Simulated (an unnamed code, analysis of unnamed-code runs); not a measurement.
**Li vacancy with H in LiTaO3: local vibrational mode, PBE**

Aim: the local vibrational mode of the Li vacancy with H in LiTaO3, to be set beside the measurement. Set-up: PBE, 80-site cell, measured lattice, 420 eV, k: the single point 1/4 1/4 1/4. The model is a cell of 80 host atoms with 1 Li taken out and 1 H put in. The frequencies come from force constants among the defect atom and its neighbours, with the masses of the isotopes named. The measured lattice removes the functional's error in the volume.

**The experiment.** O-H stretch, 1H: 3475 cm⁻¹, by FT-IR absorption (“Optical Properties of Mg, Fe, Co-Doped Near-Stoichiometric LiTaO3 Single Crystals”, 2012, pmc:5448910). The calculation is set beside it at the end.

Main program and level: unnamed code; plane-wave PAW DFT, PBE; relaxation of all atoms of a defect supercell.

## Step 1: The starting structure

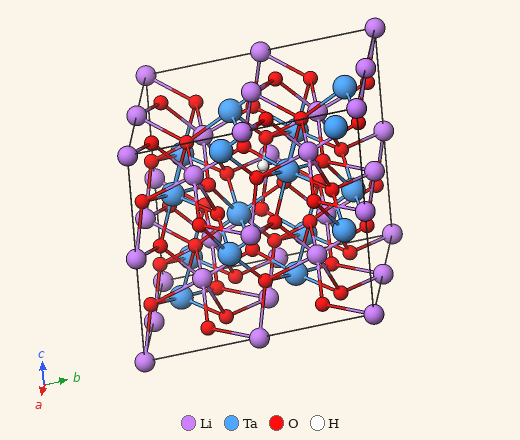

The cell as given, slightly off an axis (lithium purple, tantalum blue, oxygen red, hydrogen white). Bonds to atoms that aren't drawn are left out. Some periodic images of atoms are drawn too.

The cell holds 80 atoms: 15 Li, 16 Ta, 48 O and 1 H. Its edges and angles: a = 10.948 Å, b = 10.948 Å, c = 10.948 Å, α = 56.2°, β = 56.2°, γ = 56.2°. It derives from LiTaO3 (space group R3c). Nearest the centre at fractional (0.606, 0.608, 0.610): H80 at 1.03 Å, O37 at 2.02 Å, O56 at 2.05 Å, O65 at 2.05 Å, O39 at 2.26 Å, O60 at 2.26 Å, O68 at 2.29 Å, Ta3 at 2.97 Å.

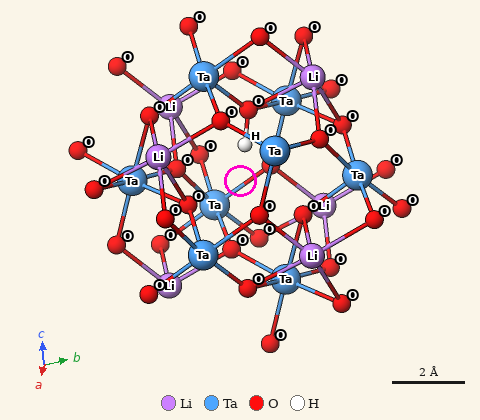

The atoms within 5 Å of the centre. A ring marks the centre wherever it is empty.

The host's primitive cell comes from a first run (plane-wave PAW DFT, PBE; relaxation of the host's atoms at the measured cell): vectors of 5.474, 5.474 and 5.474 Å. That is 10.57 Å³ an atom. The supercell is built on it.

## Step 2: Relaxation, charge 0

Every later number rests on the structure around the defect, so the atoms are relaxed at the host's lattice first.

Contents of relax/input.yaml:

```yaml
relax:
  f_tol: 0.01
  max_steps: 80
  random_displacement: { amplitude: 0.02, seed: 522 }
crystal:
  lattice:
    - [5.15399998, 2.97566324, 9.18866661]
    - [-5.15399998, 2.97566324, 9.18866661]
    - [0.0, -5.95132659, 9.18866658]
  atoms:
    - { symbol: Li, position: [0.35875244, 0.35875244, 0.35875244] }
    - { symbol: Li, position: [0.10875244, 0.10875244, 0.10875244] }
    - { symbol: Ta, position: [0.499875916, 0.499875916, 0.499875916] }
    - { symbol: Ta, position: [0.249875916, 0.249875916, 0.249875916] }
    - { symbol: O, position: [0.137127677, 0.316115664, 0.442578303] }
    - { symbol: O, position: [0.316115664, 0.442578303, 0.137127677] }
    - { symbol: O, position: [0.442578303, 0.137127677, 0.316115664] }
    - { symbol: O, position: [0.192578303, 0.066115664, 0.387127677] }
    - { symbol: O, position: [0.387127677, 0.192578303, 0.066115664] }
    - { symbol: O, position: [0.066115664, 0.387127677, 0.192578303] }
    - { symbol: Li, position: [0.35875244, 0.35875244, 0.85875244] }
    - { symbol: Li, position: [0.10875244, 0.10875244, 0.60875244] }
    - { symbol: Ta, position: [0.499875916, 0.499875916, 0.999875916] }
    - { symbol: Ta, position: [0.249875916, 0.249875916, 0.749875916] }
    - { symbol: O, position: [0.137127677, 0.316115664, 0.942578303] }
    - { symbol: O, position: [0.316115664, 0.442578303, 0.637127677] }
    - { symbol: O, position: [0.442578303, 0.137127677, 0.816115664] }
    - { symbol: O, position: [0.192578303, 0.066115664, 0.887127677] }
    - { symbol: O, position: [0.387127677, 0.192578303, 0.566115664] }
    - { symbol: O, position: [0.066115664, 0.387127677, 0.692578303] }
    - { symbol: Li, position: [0.35875244, 0.85875244, 0.35875244] }
    - { symbol: Li, position: [0.10875244, 0.60875244, 0.10875244] }
    - { symbol: Ta, position: [0.499875916, 0.999875916, 0.499875916] }
    - { symbol: Ta, position: [0.249875916, 0.749875916, 0.249875916] }
    - { symbol: O, position: [0.137127677, 0.816115664, 0.442578303] }
    - { symbol: O, position: [0.316115664, 0.942578303, 0.137127677] }
    - { symbol: O, position: [0.442578303, 0.637127677, 0.316115664] }
    - { symbol: O, position: [0.192578303, 0.566115664, 0.387127677] }
    - { symbol: O, position: [0.387127677, 0.692578303, 0.066115664] }
    - { symbol: O, position: [0.066115664, 0.887127677, 0.192578303] }
    - { symbol: Li, position: [0.35875244, 0.85875244, 0.85875244] }
    - { symbol: Li, position: [0.10875244, 0.60875244, 0.60875244] }
    - { symbol: Ta, position: [0.499875916, 0.999875916, 0.999875916] }
    - { symbol: Ta, position: [0.249875916, 0.749875916, 0.749875916] }
    - { symbol: O, position: [0.137127677, 0.816115664, 0.942578303] }
    - { symbol: O, position: [0.316115664, 0.942578303, 0.637127677] }
    - { symbol: O, position: [0.442578303, 0.637127677, 0.816115664] }
    - { symbol: O, position: [0.192578303, 0.566115664, 0.887127677] }
    - { symbol: O, position: [0.387127677, 0.692578303, 0.566115664] }
    - { symbol: O, position: [0.066115664, 0.887127677, 0.692578303] }
    - { symbol: Li, position: [0.85875244, 0.35875244, 0.35875244] }
    - { symbol: Li, position: [0.60875244, 0.10875244, 0.10875244] }
    - { symbol: Ta, position: [0.999875916, 0.499875916, 0.499875916] }
    - { symbol: Ta, position: [0.749875916, 0.249875916, 0.249875916] }
    - { symbol: O, position: [0.637127677, 0.316115664, 0.442578303] }
    - { symbol: O, position: [0.816115664, 0.442578303, 0.137127677] }
    - { symbol: O, position: [0.942578303, 0.137127677, 0.316115664] }
    - { symbol: O, position: [0.692578303, 0.066115664, 0.387127677] }
    - { symbol: O, position: [0.887127677, 0.192578303, 0.066115664] }
    - { symbol: O, position: [0.566115664, 0.387127677, 0.192578303] }
    - { symbol: Li, position: [0.85875244, 0.35875244, 0.85875244] }
    - { symbol: Li, position: [0.60875244, 0.10875244, 0.60875244] }
    - { symbol: Ta, position: [0.999875916, 0.499875916, 0.999875916] }
    - { symbol: Ta, position: [0.749875916, 0.249875916, 0.749875916] }
    - { symbol: O, position: [0.637127677, 0.316115664, 0.942578303] }
    - { symbol: O, position: [0.816115664, 0.442578303, 0.637127677] }
    - { symbol: O, position: [0.942578303, 0.137127677, 0.816115664] }
    - { symbol: O, position: [0.692578303, 0.066115664, 0.887127677] }
    - { symbol: O, position: [0.887127677, 0.192578303, 0.566115664] }
    - { symbol: O, position: [0.566115664, 0.387127677, 0.692578303] }
    - { symbol: Li, position: [0.85875244, 0.85875244, 0.35875244] }
    - { symbol: Li, position: [0.60875244, 0.60875244, 0.10875244] }
    - { symbol: Ta, position: [0.999875916, 0.999875916, 0.499875916] }
    - { symbol: Ta, position: [0.749875916, 0.749875916, 0.249875916] }
    - { symbol: O, position: [0.637127677, 0.816115664, 0.442578303] }
    - { symbol: O, position: [0.816115664, 0.942578303, 0.137127677] }
    - { symbol: O, position: [0.942578303, 0.637127677, 0.316115664] }
    - { symbol: O, position: [0.692578303, 0.566115664, 0.387127677] }
    - { symbol: O, position: [0.887127677, 0.692578303, 0.066115664] }
    - { symbol: O, position: [0.566115664, 0.887127677, 0.192578303] }
    - { symbol: Li, position: [0.85875244, 0.85875244, 0.85875244] }
    - { symbol: Ta, position: [0.999875916, 0.999875916, 0.999875916] }
    - { symbol: Ta, position: [0.749875916, 0.749875916, 0.749875916] }
    - { symbol: O, position: [0.637127677, 0.816115664, 0.942578303] }
    - { symbol: O, position: [0.816115664, 0.942578303, 0.637127677] }
    - { symbol: O, position: [0.942578303, 0.637127677, 0.816115664] }
    - { symbol: O, position: [0.692578303, 0.566115664, 0.887127677] }
    - { symbol: O, position: [0.887127677, 0.692578303, 0.566115664] }
    - { symbol: O, position: [0.566115664, 0.887127677, 0.692578303] }
    - { symbol: H, position: [0.524657303, 0.623942677, 0.714968664] }
basis:
  ecutwfc: 420
  xc_grid: 2
hamiltonian:
  xc: pbe
kpoints:
  mp_grid: { grid: [1, 1, 1], shift: [0.25, 0.25, 0.25] }
scf:
  occupations: { method: fermi_dirac, width: 0.01 }
  max_iter: 120
output:
  forces: true
checkpoint:
  write: "../relax.run"
  compress: false
  write_wavefunctions: true
  write_every: 100000
```

On the command line:

```bash
$ dft run input.yaml --threads 4 --pin off --max-ram 7536MiB --backend cpu --events-out ev --progress --plain --runs-dir out
```

Numbers of over 12 decimals in the logs are rounded to 6 here.

What it wrote:

```text
[... repeated set-up lines and file paths are left out, and long positions are rounded to six places ...]
Engine: dft, aarch64-unknown-linux-gnu
Pseudopotentials: kind: paw
Pseudopotential: Li, paw, valence charge 3, recommended cutoff 420 eV (normal), Li.paw
Pseudopotential: Ta, paw, valence charge 13, recommended cutoff 420 eV (normal), Ta.paw
Pseudopotential: O, paw, valence charge 6, recommended cutoff 420 eV (normal), O.paw
Pseudopotential: H, paw, valence charge 1, recommended cutoff 420 eV (normal), H.paw
Functional definition: PBE
  parameter kappa = 0.804
  parameter beta = 0.066725
  exchange = pbe_x(kappa = kappa, mu = beta*pi^2/3)
  correlation = pbe_c(beta = beta)
Crystal: 80 atoms, lattice volume = 845.536 Å³
Basis set: ecut = 420 eV, 16489 PW (Γ), exchange–correlation on 150×150×150 points (8 copies of the dense FFT grid, shifted against one another)
Bands: 351, of which v1, the nominal top of the filled ones, is band 271 counted from 1 (270 counted from 0)
Symmetry: 1 space group operations
k-points: 1
Non-local potential: Li, projectors of the file, l = 0: 3, l = 1: 2, l = 2: 1
Non-local potential: Ta, projectors of the file, l = 0: 3, l = 1: 2, l = 2: 2, l = 3: 1
Non-local potential: O, projectors of the file, l = 0: 2, l = 1: 2, l = 2: 1
Non-local potential: H, projectors of the file, l = 0: 2, l = 1: 1
PAW form: soft (Blöchl's): semilocal exchange-correlation on the pseudo side does not see the compensation charge
PAW one-centre angular grid: Li, 110 points (default); XC on 64 Gauss nodes
PAW one-centre angular grid: Ta, 590 points (default); XC on 64 Gauss nodes
PAW one-centre angular grid: O, 110 points (default); XC on 64 Gauss nodes
PAW one-centre angular grid: H, 110 points (default); XC on 64 Gauss nodes
Initial density: superposition of atomic densities (neutral atoms: chi_scale 0, normalization atom), corrected by the library's trained network
Initial wavefunctions: pseudopotential atomic-orbital guess
Functional: x = pbe(κ = 0.804, μ = 0.219515), c = pbe(β = 0.066725)
SCF iter   1: F=—  HF=-189333.656655 eV  |F-HF|=—  |Δ(HF+E_count)|=         —  Δρ=1.91e-3  dr2=2.25e-2  ethr=1.77e-3  ⟨swp⟩=6.0  Hψ=1421  notcnv=0  defer=7
preconditioner: auto → Resta (q_TF=auto, 2.533 Å⁻¹)  ε∞=5.0  [insulator: Δε(μ)=3.573 eV  Ē_g=12.474 eV  σ=0.010 eV  W_gap=1.00  n_scr=234 (ndim 8)  ℏωp=25.0 eV  f_vac=0.019  D(μ)=0.00/eV (n_scr^D=0)  ε∞_Penn≈5.0]
SCF iter   2: F=—  HF=-189333.659744 eV  |F-HF|=—  |Δ(HF+E_count)|=   3.09e-3  Δρ=9.94e-4  dr2=4.49e-3  ethr=4.15e-6  ⟨swp⟩=2.0  Hψ=680  notcnv=0  defer=75
SCF iter   3: F=—  HF=-189333.664375 eV  |F-HF|=—  |Δ(HF+E_count)|=   4.63e-3  Δρ=4.23e-4  dr2=1.35e-3  ethr=8.29e-7  ⟨swp⟩=2.0  Hψ=471  notcnv=0  defer=75
SCF iter   4: F=—  HF=-189333.665041 eV  |F-HF|=—  |Δ(HF+E_count)|=   6.66e-4  Δρ=1.22e-4  dr2=1.22e-4  ethr=2.48e-7  ⟨swp⟩=2.0  Hψ=468  notcnv=0  defer=75
SCF iter   5: F=—  HF=-189333.665093 eV  |F-HF|=—  |Δ(HF+E_count)|=   5.17e-5  Δρ=5.73e-5  dr2=2.71e-5  ethr=2.24e-8  ⟨swp⟩=3.0  Hψ=469  notcnv=0  defer=75
SCF iter   6: F=—  HF=-189333.665099 eV  |F-HF|=—  |Δ(HF+E_count)|=   6.30e-6  Δρ=2.15e-5  dr2=3.86e-6  ethr=5.00e-9  ⟨swp⟩=3.0  Hψ=469  notcnv=0  defer=75
SCF iter   7: F=-189333.665101 eV  HF=-189333.665102 eV  |F-HF|=3.75e-7  |Δ(HF+E_count)|=   2.76e-6  Δρ=1.22e-5  dr2=1.13e-6  ethr=4.61e-10  ⟨swp⟩=4.0  Hψ=1041  notcnv=0
SCF 1 converged in 7 iterations: F = -189333.665101 eV  dr2 = 1.13e-6
  greatest PAW one-centre occupation: 1.000 electrons in one spin orbital (limit 2), on the Li atom at site 51 (counted from 0), in its partial waves of l = 0
relax step   1: F+E_penalty+E_count = -189333.66510147 eV  Δ(F+E_penalty+E_count) = +0.000e0 eV  max|allowed force component| = 3.381e0 eV/Å  Δτ_max = 0.0000 Å  (7 SCF iters, dr2 threshold 2.50e-6 eV, accepted)
[... the SCF cycles and remarks between the steps are left out from here to the last step ...]
relax step   2: F+E_penalty+E_count = -189334.50549938 eV  Δ(F+E_penalty+E_count) = -8.404e-1 eV  max|allowed force component| = 9.524e-1 eV/Å  Δτ_max = 0.1938 Å  (6 SCF iters, dr2 threshold 1.00e-4 eV, accepted)
relax step   3: F+E_penalty+E_count = -189334.59511939 eV  Δ(F+E_penalty+E_count) = -8.962e-2 eV  max|allowed force component| = 6.024e-1 eV/Å  Δτ_max = 0.1001 Å  (5 SCF iters, dr2 threshold 5.67e-5 eV, accepted)
relax step   4: F+E_penalty+E_count = -189334.64415434 eV  Δ(F+E_penalty+E_count) = -4.903e-2 eV  max|allowed force component| = 2.366e-1 eV/Å  Δτ_max = 0.1722 Å  (6 SCF iters, dr2 threshold 2.88e-5 eV, accepted)
relax step   5: F+E_penalty+E_count = -189334.66220481 eV  Δ(F+E_penalty+E_count) = -1.805e-2 eV  max|allowed force component| = 2.264e-1 eV/Å  Δτ_max = 0.1129 Å  (6 SCF iters, dr2 threshold 8.63e-6 eV, accepted)
relax step   6: F+E_penalty+E_count = -189334.66788987 eV  Δ(F+E_penalty+E_count) = -5.685e-3 eV  max|allowed force component| = 1.420e-1 eV/Å  Δτ_max = 0.0275 Å  (5 SCF iters, dr2 threshold 7.91e-6 eV, accepted)
relax step   7: F+E_penalty+E_count = -189334.66889580 eV  Δ(F+E_penalty+E_count) = -1.006e-3 eV  max|allowed force component| = 9.233e-2 eV/Å  Δτ_max = 0.0227 Å  (5 SCF iters, dr2 threshold 7.94e-6 eV, accepted)
relax step   8: F+E_penalty+E_count = -189334.67091693 eV  Δ(F+E_penalty+E_count) = -2.021e-3 eV  max|allowed force component| = 2.355e-2 eV/Å  Δτ_max = 0.0107 Å  (5 SCF iters, dr2 threshold 3.36e-6 eV, accepted)
relax step   9: F+E_penalty+E_count = -189334.67102590 eV  Δ(F+E_penalty+E_count) = -1.090e-4 eV  max|allowed force component| = 2.123e-2 eV/Å  Δτ_max = 0.0037 Å  (6 SCF iters, accepted)
SCF iter   1: F=—  HF=-189334.671042 eV  |F-HF|=—  |Δ(HF+E_count)|=         —  Δρ=1.37e-4  dr2=1.34e-4  ethr=2.95e-7  ⟨swp⟩=4.0  Hψ=765  notcnv=0  defer=75
SCF iter   2: F=—  HF=-189334.671017 eV  |F-HF|=—  |Δ(HF+E_count)|=   2.42e-5  Δρ=6.76e-5  dr2=2.50e-5  ethr=2.47e-8  ⟨swp⟩=1.0  Hψ=404  notcnv=0  defer=75
SCF iter   3: F=—  HF=-189334.671159 eV  |F-HF|=—  |Δ(HF+E_count)|=   1.41e-4  Δρ=2.97e-5  dr2=6.85e-6  ethr=4.62e-9  ⟨swp⟩=2.0  Hψ=516  notcnv=0  defer=75
SCF iter   4: F=—  HF=-189334.671158 eV  |F-HF|=—  |Δ(HF+E_count)|=   1.05e-6  Δρ=7.53e-6  dr2=4.92e-7  ethr=1.26e-9  ⟨swp⟩=2.0  Hψ=423  notcnv=0  defer=75
SCF iter   5: F=-189334.671158 eV  HF=-189334.671158 eV  |F-HF|=1.73e-8  |Δ(HF+E_count)|=   2.07e-8  Δρ=2.48e-6  dr2=5.50e-8  ethr=1.85e-11  ⟨swp⟩=5.0  Hψ=994  notcnv=0
SCF 10 converged in 5 iterations: F = -189334.671158 eV  dr2 = 5.50e-8
relax step  10: F+E_penalty+E_count = -189334.67115754 eV  Δ(F+E_penalty+E_count) = -1.316e-4 eV  max|allowed force component| = 6.096e-3 eV/Å  Δτ_max = 0.0017 Å  (5 SCF iters, accepted)
NSCF: frozen V_eff on 1 k-points
the band table was solved once a step of the walk had ended and its energy, with any forces and stress, was formed, with the checks that follow a solve (1445 applications of the Hamiltonian). They found nothing against the state; [...]
SCF converged after 5 iterations
Free energy (F): -189334.671158 eV
Harris-Foulkes:  -189334.671158 eV  (|F-HF|=1.73e-8)
Internal energy: -189334.671158 eV  (E = F + TS)
E sigma→0 (E₀):  -189334.671158 eV
Fermi energy:    9.614364 eV
--- Per-component energies (eV) ---
  E_band       = -4691.421840
  E_kinetic    = 14593.593448
  E_local      = -31898.907762  (includes V_loc(G=0)·N_el)
  E_nonlocal   = 2036.431736
  E_hartree    = 11153.370019
  E_xc         = -7209.989196
  E_vxc        = -8005.352386  (∫ρ·V_xc dr)
  E_paw        = -142259.636009  (= ΣΔE_a)
  E_vpaw       = -3724.046729  (= ΣTr[D̂ρ^β])
  E_aug_tail   = 0.120327  (compensation charges beyond the density's cutoff)
  E_ewald      = -35749.653720
  E_smearing   = -0.000000  (= −TS)
  E_closure    = -0.000000  (closes the sum)
  Σ components = -189334.671158   (vs F -189334.671158, Δ=0.00e0)
--- Forces (eV/Å), atoms counted from 1 ---
  atom   1  Li     0.00059219     0.00032036     0.00155702
  atom   2  Li     0.00008797    -0.00042867     0.00007800
  [... 10 atoms left out ...]
  atom  13  Ta    -0.00609515    -0.00180047     0.00311463
  [... 20 atoms left out ...]
  atom  34  Ta     0.00528258     0.00073924     0.00169352
  [... 1 atom left out ...]
  atom  36  O      0.00024209     0.00074477     0.00139477
  atom  37  O      0.00104412     0.00271759    -0.00019440
  [... 1 atom left out ...]
  atom  39  O     -0.00029586     0.00032330    -0.00116942
  [... 16 atoms left out ...]
  atom  56  O      0.00065312     0.00033445    -0.00031019
  [... 3 atoms left out ...]
  atom  60  O     -0.00155273     0.00114495    -0.00257374
  [... 4 atoms left out ...]
  atom  65  O      0.00026923    -0.00099152     0.00018618
  [... 2 atoms left out ...]
  atom  68  O      0.00047367    -0.00245153    -0.00230778
  [... 11 atoms left out ...]
  atom  80  H     -0.00137490    -0.00237729     0.00037611
  max |Σ_I F_I| component: 5.18e-5 eV/Å
--- Band table (eV) ---
  k-point 0: bands = ["-59.4792", "-59.4197", "-59.3939", "-59.3565", [... 343 left out ...] "17.9595", "17.9905", "18.0247", "18.0767"]
--- Relaxed structure (10 steps of the walk, 10 accepted, 0 SCFs on fresh bases) ---
  F+E_penalty+E_count = -189334.67115754 eV   max|allowed force component| = 6.096e-3 eV/Å
  atoms:
    - { symbol: Li, position: [0.352594, 0.355739, 0.368918] }
    - { symbol: Li, position: [0.113060, 0.106980, 0.104429] }
    [... 10 atoms left out ...]
    - { symbol: Ta, position: [0.502855, 0.488925, 1.016367] }
    [... 20 atoms left out ...]
    - { symbol: Ta, position: [0.245184, 0.753616, 0.745153] }
    [... 1 atom left out ...]
    - { symbol: O, position: [0.315734, 0.942243, 0.635098] }
    - { symbol: O, position: [0.452848, 0.635925, 0.808119] }
    [... 1 atom left out ...]
    - { symbol: O, position: [0.380631, 0.695102, 0.564767] }
    [... 16 atoms left out ...]
    - { symbol: O, position: [0.820022, 0.436321, 0.641725] }
    [... 3 atoms left out ...]
    - { symbol: O, position: [0.562705, 0.382935, 0.694821] }
    [... 4 atoms left out ...]
    - { symbol: O, position: [0.639209, 0.822305, 0.436107] }
    [... 2 atoms left out ...]
    - { symbol: O, position: [0.693925, 0.562863, 0.382419] }
    [... 11 atoms left out ...]
    - { symbol: H, position: [0.548036, 0.626119, 0.714447] }
```

Elapsed: 2.4 min, on 4 threads of Arm Neoverse V1, shared host; peak memory 2 GiB.

(Part 1 of 2 ends here.)

[Logs are printed without paths, hosts, clocks, repeated set-up lines and the standing remarks that a program may print on its own settings, such as how far it seeks lower states.]

[Hosts, paths, dates, database ids (printed as entryN), source tags and the programs' standing remarks are cut or masked in the printed files.]

[For some hosts the program warned that the k-mesh of the response run may be too coarse for force constants and the static dielectric constant; such warnings are not shown here.]
